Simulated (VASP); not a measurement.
# Atoms in CrB₄

CrB₄, orthorhombic, space group Immm (No. 71), with a = 2.850 Å, b = 4.731 Å and c = 5.462 Å. This is the relaxed structure, by r²SCAN in VASP.

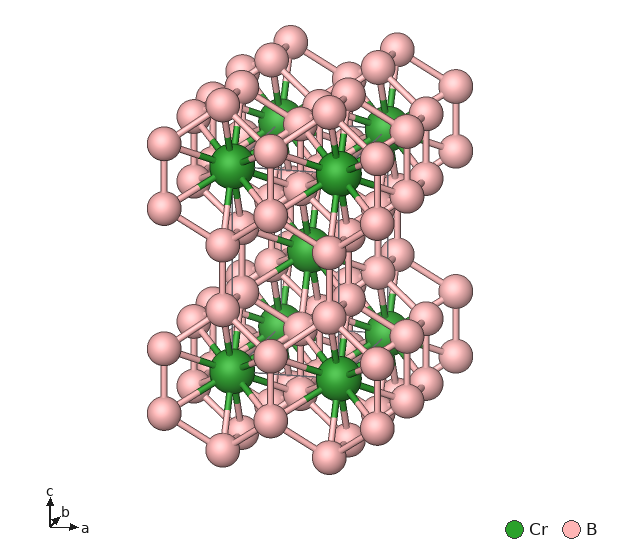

Atoms beyond the cell are drawn where they complete the neighbours of those inside.

**How many B atoms surround each Cr, and how far away?** Twelve B, 2.09–2.20 Å away.

**And seen from B: to which atoms is it bound?** To four B and three Cr.

The run (VASP, cell relaxation, r2SCAN, spin-polarised, CrB4, 5 atoms, k-mesh 9×9×9, cutoff 520 eV) took 18 min on 2 MPI ranks of Intel Xeon 6975P-C (Granite Rapids), shared host.
